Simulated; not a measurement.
# Phonon-limited resistivity of BaSi2 (P-3m1), part 2 of 4

How good a conductor is BaSi2 (P-3m1) when only phonons scatter, and how much computing does the answer need?

DFT PBEsol, scalar-relativistic, plane waves, PAW.

So far. Step 2 (Relaxation): The largest force is now 8.4e-4 eV/Å and the largest stress component 0.021 GPa. The relaxed cell has a = 4.032, c = 5.213 Å (conventional setting).

## 3. Tight relaxation

Residual forces and stress shift phonon frequencies, so the cell is relaxed again, with tight thresholds and the mesh and smearing of this input.

input.yaml

```yaml
crystal:
  lattice:
    - [4.0322254076, 0.0, 0.0]
    - [-2.0161127038, 3.4920096368, 0.0]
    - [0.0, 0.0, 5.213444939]
  atoms:
    - { symbol: Ba, position: [0.0, 0.0, 0.0] }
    - { symbol: Si, position: [0.3333333333, 0.6666666667, 0.4390264239] }
    - { symbol: Si, position: [0.6666666667, 0.3333333333, 0.5609735761] }
kpoints:
  mp_grid: { grid: [9, 9, 5] }
hamiltonian:
  xc: pbesol
scf:
  occupations: { method: methfessel_paxton, width: 0.2 }
output:
  forces: true
  stress: true
  eigenvalues: true
  write_density: true
  write_potential: true
  elf: true
  volumetric_format: npy
relax:
  adjacent_minimum: "off"
  f_tol: 0.001
  max_steps: 60
  cell: { stress_tol: 0.01 }
```

Started as:

```console
> dft run input.yaml --threads 8 --pin off --max-ram 16384MiB --backend cpu --events-out ev --progress --plain --runs-dir out
```

Numbers of over 12 decimals in the logs are rounded to 6 here.

Output:

```text
[the first part of the log is left out]
  E_paw        = -6138.120679  (= ΣΔE_a)
  E_vpaw       = -41.644452  (= ΣTr[D̂ρ^β])
  E_aug_tail   = 0.000011  (compensation charges beyond the density's cutoff)
  E_ewald      = -861.492245
  E_core_change = 0.214554  (= ΣΔE_core)
  E_smearing   = -0.001189  (= −TS)
  E_closure    = 0.000000  (closes the sum)
  Σ components = -7106.894369   (vs F -7106.894369, Δ=0.00e0)
--- Forces (eV/Å), atoms counted from 1 ---
  atom   1  Ba    -0.00000000    -0.00000000     0.00000000
  atom   2  Si    -0.00000000     0.00000000    -0.00012702
  atom   3  Si     0.00000000    -0.00000000     0.00012702
  max |Σ_I F_I| component: 1.39e-17 eV/Å
--- Stress (GPa, compression-positive) ---
       -0.001994      -0.000000       0.000000
       -0.000000      -0.001994      -0.000000
       -0.000000      -0.000000       0.001769
  P = ⅓ Tr σ = -0.0007 GPa (-0.007 kbar)
--- Band table (eV; the first three rows and the last of 50) ---
[...]
--- Relaxed structure (4 steps of the walk, 4 accepted, 1 SCFs on fresh bases) ---
[...]
cell:  # Å, volume = 73.5368 Å³
    - [4.029921, 0.0, 1.202100165579393e-18]
    - [-2.014961, 3.490014, -6.010500827897003e-19]
    - [1.5542491777787886e-18, 0, 5.228548]
  atoms:
    - { symbol: Ba, position: [0, 0, 0] }
    - { symbol: Si, position: [0.333333, 0.666667, 0.437245] }
    - { symbol: Si, position: [0.666667, 0.333333, 0.562755] }
```

The job ended after 3.2 s (8 threads of Intel Xeon Platinum 8488C (Sapphire Rapids), shared host; peak memory 0.52 GiB; 17 s of CPU time).

The steps of the relaxation:

| step | energy less that of the first step (eV) | largest force component (eV/Å) | pressure (GPa) | volume (Å³) |
| --- | --- | --- | --- | --- |
| 1 | 0.0000 | 0.0359 | 0.02 | 73.41 |
| 2 | -0.0003 | 0.0191 | 0.09 | 73.37 |
| 3 | -0.0004 | 0.0015 | 0.00 | 73.54 |
| 4 | -0.0004 | 0.0001 | 0.00 | 73.54 |
| 5 | -0.0004 | 0.0001 | 0.00 | 73.54 |

The log counts 1 steps on a newly chosen plane-wave basis, not all of them marked here; energy and pressure can jump at such steps.

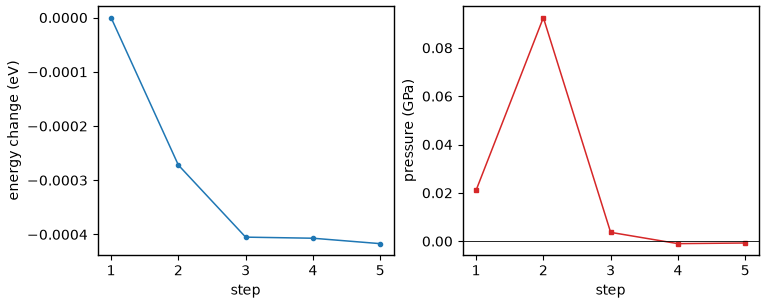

Energy and pressure along the relaxation.

| conventional cell, symmetrised | before | after | change |
| --- | --- | --- | --- |
| a (Å) | 4.032 | 4.030 | -0.1 % |
| b (Å) | 4.032 | 4.030 | -0.1 % |
| c (Å) | 5.213 | 5.229 | +0.3 % |
| volume (Å³/atom) | 24.47 | 24.51 | +0.2 % |

Final coordinates:

```xyz
3
Lattice="4.0299 0.0000 0.0000 -2.0150 3.4900 0.0000 0.0000 0.0000 5.2285" Properties=species:S:1:pos:R:3 pbc="T T T"
Ba    0.0000    0.0000    0.0000
Si    0.0000    2.3267    2.2862
Si    2.0150    1.1633    2.9424
```

This step gave:

```yaml
pressure: -7.39e-4 GPa
volume_per_atom: 24.51 Å³
```

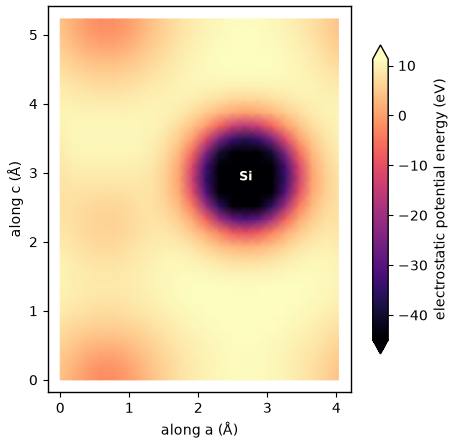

Electrostatic potential energy in the ac plane at fractional y = 0.333, with atoms of Si within 0.2 Å of it. With pseudopotentials it is smooth inside the atoms' cores, unlike the true potential.

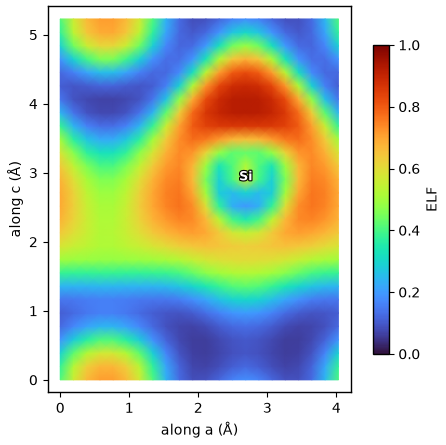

ELF in the ac plane at fractional y = 0.333, with atoms of Si within 0.2 Å of it. It is the smooth field of the valence electrons, not physical close to the nuclei.

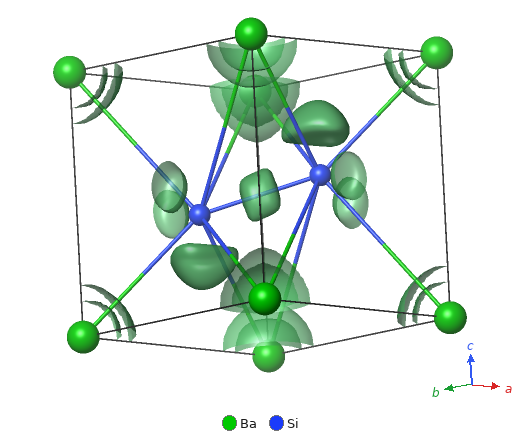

Surface of ELF = 0.84.

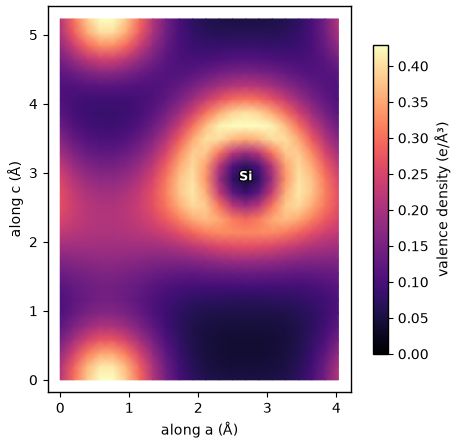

Valence density in the ac plane at fractional y = 0.333, with atoms of Si within 0.2 Å of it. It is the smooth field of the valence electrons, not physical close to the nuclei.

The largest force is now 1.3e-4 eV/Å and the largest stress component 0.0020 GPa, small enough for phonons.

## 4. Lattice stability: q 1×1×1, k 5×5×3

The zone-centre modes are the cheapest first test of the structure; they say nothing on other wavevectors.

input.yaml

```yaml
crystal:
  lattice:
    - [4.0299210501, 0.0, 0.0]
    - [-2.014960525, 3.4900140046, 0.0]
    - [0.0, 0.0, 5.2285482099]
  atoms:
    - { symbol: Ba, position: [0.0, 0.0, 0.0] }
    - { symbol: Si, position: [0.3333333333, 0.6666666667, 0.4372452225] }
    - { symbol: Si, position: [0.6666666667, 0.3333333333, 0.5627547775] }
kpoints:
  mp_grid: { grid: [5, 5, 3] }
hamiltonian:
  xc: pbesol
scf:
  occupations: { method: methfessel_paxton, width: 0.2 }
output:
  eigenvalues: true
phonons:
  method: dfpt
  qmesh: [1, 1, 1]
  temperatures: { t_max: 1000, t_step: 50 }
  qpath:
    path:
      - [[0.0, 0.0, 0.0], [0.5, 0.0, 0.0], [0.33333333, 0.33333333, 0.0], [0.0, 0.0, 0.0], [0.0, 0.0, 0.5], [0.5, 0.0, 0.5], [0.33333333, 0.33333333, 0.5], [0.0, 0.0, 0.5]]
      - [[0.5, 0.0, 0.5], [0.5, 0.0, 0.0]]
      - [[0.33333333, 0.33333333, 0.5], [0.33333333, 0.33333333, 0.0]]
    npoints: 10
```

Output:

```text
[...]
Crystal: 3 atoms, lattice volume = 73.537 Å³
Basis set: ecut = 420 eV, 1421 PW (Γ), exchange–correlation on 54×54×72 points (8 copies of the dense FFT grid, shifted against one another)
Bands: 13, of which v1, the nominal top of the filled ones, is band 9 counted from 1 (8 counted from 0)
Symmetry: 12 space group operations
k-points: 24 of 75 (irreducible under 2 space group operations, time reversal used)
[...]
SCF iter   1: F=—  HF=-7106.922367 eV  |F-HF|=—  |Δ(HF+E_count)|=         —  Δρ=3.57e-3  dr2=1.64e-2  ethr=1.77e-3  ⟨swp⟩=6.0  Hψ=2061  notcnv=0
[...]
SCF iter   8: F=-7106.917445 eV  HF=-7106.917445 eV  |F-HF|=1.82e-12  |Δ(HF+E_count)|=  5.46e-12  S|Δr|=    0.00e0  Δρ=6.95e-8  dr2=1.55e-12  ethr=1.00e-12  ⟨swp⟩=6.1  Hψ=1499  notcnv=0
SCF 1 converged in 8 iterations: F = -7106.917445 eV  dr2 = 1.55e-12
[...]
phonons: the bands overlap, so this run is a metal and interpolates without the dipole-dipole term. If the crystal is really an insulator or semiconductor, its LO-TO splitting is missing
DFPT response loops at Γ: preconditioner auto → Kerker (q_TF=auto, 2.158 Å⁻¹) (partly filled bands, converged f_vac=0.000); β = 1.00, the filter's whole step (`scf.mixing.beta` (0.50) is not read by the response loops under this deck's `scf.mixing.preconditioner`; to damp them name `kerker` or `kerker_dos`, under which they read `scf.mixing.beta`, and type it under 1.00, their step now; both keys bind the ground state too); Broyden in place of MSR1
SCF converged after 8 iterations
Stability not checked: this state was not tested for a lower state beside it, because cold or Methfessel-Paxton smearing, or corrected tetrahedra, fill the levels in a way that the test cannot read (fill_not_monotonic; see scf.lower_state_search)
Free energy (F): -7106.917445 eV
[...]
Internal energy: -7106.913553 eV  (E = F + TS)
E sigma→0 (E₀):  -7106.916472 eV
Entropy (-TS):   -0.003892 eV (-1.297 meV/atom)
Fermi energy:    9.131101 eV
Step filling:    the computed levels leave a gap of 0.0000 eV = 0.0 smearing widths at the electron count; against every level under it full and every level over it empty, smearing changes F+E_penalty+E_count by -3.177 meV and its σ→0 estimate by -2.204 meV
[...]
--- Band table (eV; the first three rows and the last of 24) ---
  k-point 0: bands = [... 5 lower, 6.2425, 7.2288, 7.2288, 7.8817, 9.3730, 11.0597, 11.0597, 12.5156]
  k-point 1: bands = [... 5 lower, 4.7426, 7.3945, 7.3945, 9.2873, 9.7288, 10.1034, 10.1034, 11.5384]
  k-point 2: bands = [... 5 lower, 4.6584, 6.4272, 6.8322, 8.4975, 9.7545, 11.2261, 11.5133, 11.8083]
  k-point 23: bands = [... 5 lower, 2.9933, 5.4081, 6.5134, 8.2301, 10.7380, 11.2405, 11.6447, 12.4355]
--- Phonons (Γ-DFPT): 4 representative perturbations + reference, on 24 of 75 k-points (Σ response iterations 12) ---
  k mesh reduced under 2 symmetry operations, with k and −k counted as one. Each operation leaves every solved perturbation unchanged. A smaller set is not used because it would not reduce the number of displacements times k-points to solve
  ASR residual: 5.505e-5 → 0.000e0 eV/Å²; symmetrization residual: 1.767e-6 eV/Å²
  ASR residual per site (eV/Å²): 5.50e-5 4.45e-5 4.45e-5
  Γ frequencies (cm⁻¹): 0.00 0.00 0.00 145.35 145.35 175.21 231.67 394.93 394.93
--- Phonons (arbitrary-q DFPT): 1 irreducible q on the 1×1×1 mesh ---
  q = [0.0000, 0.0000, 0.0000] (star 1, of the zone-centre solve; hermiticity 3.78e-7, symmetrization 6.06e-8): -0.00 0.00 0.00 145.35 145.35 175.21 231.67 394.93 394.93
  sum rule: each row above includes the acoustic sum rule's correction from the zone centre's row sums; it moved no ω² by more than (0.66 cm⁻¹)²
  mesh force constants: q→R imaginary residual 0.00e0; ASR residual 5.505e-5 → 0.000e0 eV/Å²; symmetrization residual 8.882e-15 eV/Å²
  interpolated dispersion: 93 rows × 9 modes
  density of states and harmonic sums: on the 18×18×12 q-mesh, interpolated from the force constants of a 1×1×1 supercell (no non-analytic term)
  largest difference from the sums on the solved wave vectors: F 5.38e-1 eV, S 7.96e-4 and C_V 2.58e-4 eV/K
  zero-point energy: 0.108680 eV/cell   skipped modes (ω ≤ 0): 3   left out of the sums: 8.57e-5 of the cell's modes: C_V's classical limit lies that fraction below 3 k_B per atom; for a crystal, a wire or a layer, F and S can be off by more, and a phonons.interpolated_qmesh denser along its periods is the remedy for the sampling
```

It took 2.7 s on 8 threads; peak memory 0.53 GiB.

Reading the cycles: dr2 is the Hartree energy of the density residual (eV), the measure of convergence; HF is the Harris–Foulkes estimate of the energy, which meets the free energy F at convergence.

The optical modes at the zone centre lie at 145, 175, 232 and 395 cm⁻¹.

## 5. Electron–phonon run: q 1×1×1, k 5×5×3, scattering 8×8×8

The cheapest meshes give a first estimate and the cost of a run.

Changes to input.yaml since step 4:

```diff
@@ -27 +27,6 @@
     npoints: 10
+  electrical_resistivity:
+    mesh: [8, 8, 8]
+    temperatures: [20.0, 50.0, 80.0, 100.0, 150.0, 200.0, 273.0, 300.0, 400.0, 500.0, 600.0, 800.0]
+  superconductivity: { mesh: [8, 8, 8], eliashberg_equations: false }
+  electron_occupations: "off"
```

Output:

```text
[...]
Crystal: 3 atoms, lattice volume = 73.537 Å³
Basis set: ecut = 420 eV, 1421 PW (Γ), exchange–correlation on 54×54×72 points (8 copies of the dense FFT grid, shifted against one another)
Bands: 13, of which v1, the nominal top of the filled ones, is band 9 counted from 1 (8 counted from 0)
Symmetry: 12 space group operations
k-points: 24 of 75 (irreducible under 2 space group operations, time reversal used)
[...]
SCF iter   1: F=—  HF=-7106.922367 eV  |F-HF|=—  |Δ(HF+E_count)|=         —  Δρ=3.57e-3  dr2=1.64e-2  ethr=1.77e-3  ⟨swp⟩=6.0  Hψ=2061  notcnv=0
[...]
SCF iter   8: F=-7106.917445 eV  HF=-7106.917445 eV  |F-HF|=1.82e-12  |Δ(HF+E_count)|=  5.46e-12  S|Δr|=    0.00e0  Δρ=6.95e-8  dr2=1.55e-12  ethr=1.00e-12  ⟨swp⟩=6.1  Hψ=1499  notcnv=0
SCF 1 converged in 8 iterations: F = -7106.917445 eV  dr2 = 1.55e-12
[...]
k-points: 12 of 75
SCF iter   1: F=—  HF=-7106.922398 eV  |F-HF|=—  |Δ(HF+E_count)|=         —  Δρ=3.57e-3  dr2=1.64e-2  ethr=1.77e-3  ⟨swp⟩=6.0  Hψ=1028  notcnv=0
[...]
SCF iter   8: F=-7106.917445 eV  HF=-7106.917445 eV  |F-HF|=2.73e-12  |Δ(HF+E_count)|=  9.09e-13  S|Δr|=    0.00e0  Δρ=6.72e-8  dr2=1.50e-12  ethr=1.00e-12  ⟨swp⟩=3.0  Hψ=371  notcnv=0
SCF 2 converged in 8 iterations: F = -7106.917445 eV  dr2 = 1.50e-12
NSCF: frozen V_eff on 65 k-points
SCF converged after 8 iterations
[...]
Free energy (F): -7106.917445 eV
[...]
Internal energy: -7106.913553 eV  (E = F + TS)
E sigma→0 (E₀):  -7106.916472 eV
Entropy (-TS):   -0.003892 eV (-1.297 meV/atom)
Fermi energy:    9.131101 eV
[...]
--- Band table (eV; the first three rows and the last of 24) ---
  k-point 0: bands = [... 5 lower, 6.2425, 7.2288, 7.2288, 7.8817, 9.3730, 11.0597, 11.0597, 12.5156]
  k-point 1: bands = [... 5 lower, 4.7426, 7.3945, 7.3945, 9.2873, 9.7288, 10.1034, 10.1034, 11.5384]
  k-point 2: bands = [... 5 lower, 4.6584, 6.4272, 6.8322, 8.4975, 9.7545, 11.2261, 11.5133, 11.8083]
  k-point 23: bands = [... 5 lower, 2.9933, 5.4081, 6.5134, 8.2301, 10.7380, 11.2405, 11.6447, 12.4355]
[...]
ASR residual: 5.391e-5 → 0.000e0 eV/Å²; symmetrization residual: 1.232e-6 eV/Å²
  ASR residual per site (eV/Å²): 5.39e-5 4.39e-5 4.39e-5
  Γ frequencies (cm⁻¹): 0.00 0.00 0.00 145.35 145.35 175.21 231.67 394.93 394.93
--- Phonons (arbitrary-q DFPT): 1 irreducible q on the 1×1×1 mesh ---
[...]
interpolated dispersion: 93 rows × 9 modes
[...]
--- Electrical resistivity: potentials and phonons of a 1×1×1 supercell ---
  scattering by harmonic phonons alone, with no dipole-dipole term; scattering by other electrons, impurities, surfaces and spin disorder is left out, and so is spin–orbit coupling
  the resistivity is that of a variational response, whose dependence on the energy is improved iteratively
  at the Fermi level of each mesh (of a tensor a third of its trace):
           mesh   spin    states/(eV spin)  plasma energy (eV)         λ      λ_tr    ħω_log (meV)
          8×8×8                     0.4125              3.7422    0.3150    0.3100          19.216
          4×4×4                    10.4893              2.3730    2.8106    7.9536          37.011
  resistivity on the deck's mesh, µΩ·cm:
     T (K)       trace/3  mesh converged            xx            yy            zz    lowest order   relaxation time
     20.00     5.5544e-2              no     4.6336e-2     4.6336e-2     7.3959e-2       9.9180e-2         6.4621e-2
     50.00      1.2477e0              no     9.8117e-1     9.8117e-1      1.7808e0        1.4789e0          1.2627e0
     80.00      3.6891e0              no      2.9102e0      2.9102e0      5.2471e0        4.1138e0          3.7086e0
    100.00      5.7489e0              no      4.5457e0      4.5457e0      8.1551e0        6.2579e0          5.7941e0
    150.00      1.1363e1              no      9.0154e0      9.0154e0      1.6057e1        1.1960e1          1.1496e1
    200.00      1.6942e1              no      1.3465e1      1.3465e1      2.3894e1        1.7584e1          1.7162e1
    273.00      2.4729e1              no      1.9650e1      1.9650e1      3.4887e1        2.5436e1          2.5069e1
    300.00      2.7606e1              no      2.1929e1      2.1929e1      3.8959e1        2.8254e1          2.7988e1
    400.00      3.7671e1              no      2.9840e1      2.9840e1      5.3332e1        3.8445e1          3.8213e1
    500.00      4.7569e1              no      3.7556e1      3.7556e1      6.7593e1        4.8431e1          4.8269e1
    600.00      5.7319e1              no      4.5118e1      4.5118e1      8.1720e1        5.8327e1          5.8190e1
    800.00      7.6886e1              no      6.0173e1      6.0173e1      1.1031e2        7.8171e1          7.8113e1
  mean free path at 20 K (of a tensor a third of its trace): 5910 nm by what each carries, 4804 by the Fermi surface alone
[...]
the resistivity times a path that all electrons share, by the Fermi surface of the deck's mesh alone (a third of the trace): 2.592e-15 Ω·m²
  not converged in the mesh (λ; λ_tr; the resistivity at 20 K by 164.08 %; the resistivity at 50 K by 382.74 %; the resistivity at 80 K by 388.04 %; the resistivity at 100 K by 407.03 %; the resistivity at 150 K by 410.65 %; the resistivity at 200 K by 383.39 %; the resistivity at 273 K by 354.33 %; the resistivity at 300 K by 366.48 %; the resistivity at 400 K by 341.81 %; the resistivity at 500 K by 336.65 %; the r [...]
  vibrations of 1 cell: unjudged by the run; compare a larger repeat
  the changes of the potential over all sites missed a rigid shift's by 0.00 % (the site terms' by 0.00 %)
  between the force constants' wavevectors the phonons are obtained by Fourier interpolation alone: phonons.electron_occupations is off
--- Superconductivity: potentials and phonons of a 1×1×1 supercell ---
  pairing by harmonic phonons, in the closed forms alone; spin fluctuations are left out, and so is spin–orbit coupling
           mesh         λ    ħω_log (meV)  μ* declared at (meV)
          8×8×8    0.3150          19.216               25.009
          4×4×4    2.8106          37.011               41.796
  λ by the species' shares of the modes' patterns: Ba 0.1037, Si 0.2113
  transition temperature on the deck's mesh (K), isotropic and anisotropic, restricted to the Fermi surface (FSR) and over the full bandwidth (FBW), and the last with the density of states resolved in a narrower window:
        μ*   McMillan   Allen–Dynes      iso. FSR      iso. FBW    aniso. FSR    aniso. FBW  narrow window
      0.08      0.364         0.369             -             -             -             -              -
      0.10      0.170         0.172             -             -             -             -              -
      0.12      0.064         0.065             -             -             -             -              -
      0.13      0.035         0.036             -             -             -             -              -
      0.14      0.018         0.018             -             -             -             -              -
      0.16      0.003         0.003             -             -             -             -              -
      0.20      0.000         0.000             -             -             -             -              -
  not judged without the Eliashberg equations: between neighbouring meshes, the two finest first, λ moves by 792.37 %
  vibrations of 1 cell: unjudged by the run; compare a larger repeat
[...]
```

The job ended after 14 s (8 threads; peak memory 0.85 GiB; 79 s of CPU time).

This step gave:

| Item | Value |
| --- | --- |
| resistivity at 300 K | 27.61 μΩ cm, mean of the axes |
| coupling constant λ | 0.315 |
| density of states at the Fermi level | 0.4125 states/eV a spin and cell |
| log mean phonon energy ħω_log | 19.22 meV |
| transport coupling constant λ_tr | 0.2968, 0.2968, 0.3363 (xx, yy, zz) |
| Drude plasma energy | 3.992, 3.992, 3.184 eV (xx, yy, zz) |
| resistivity times mean free path | 24.2, 24.2, 29.35 × 10⁻¹⁶ Ω m² (xx, yy, zz) |
| second-moment phonon energy ħω₂ | 25.01 meV |

Phonon-limited, linearised Boltzmann equation on a 8x8x8 mesh. Resistivity against temperature; values in μΩ cm:

| temperature (K) | along x | along z |
| --- | --- | --- |
| 20 | 0.0463 | 0.0740 |
| 50 | 0.981 | 1.78 |
| 80 | 2.91 | 5.25 |
| 100 | 4.55 | 8.15 |
| 150 | 9.02 | 16.1 |
| 200 | 13.5 | 23.9 |
| 273 | 19.6 | 34.9 |
| 300 | 21.9 | 39.0 |
| 400 | 29.8 | 53.3 |
| 500 | 37.6 | 67.6 |
| 600 | 45.1 | 81.7 |
| 800 | 60.2 | 110 |

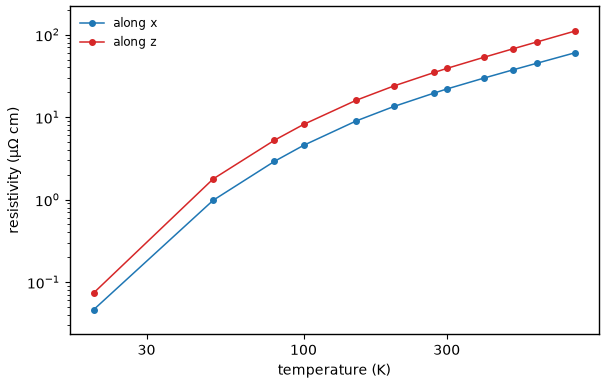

Resistivity, plotted against temperature.

By its own test the run is not converged in the mesh. λ = 0.315 and 27.6 μΩ cm at 300 K. The run's own test puts 366 % between its two finest meshes on the component of the resistivity at 300 K that moves most, so it is not converged. By the run's own test λ moves by 792 % between its two finest scattering meshes. The zone centre is the only q point.

(Continued in part 3 of 4.)

[Logs are printed without paths, hosts, clocks, repeated set-up lines and the standing remarks that a program may print on its own settings, such as how far it seeks lower states.]

[Hosts, paths, dates, database ids (printed as entryN), source tags and the programs' standing remarks are cut or masked in the printed files.]
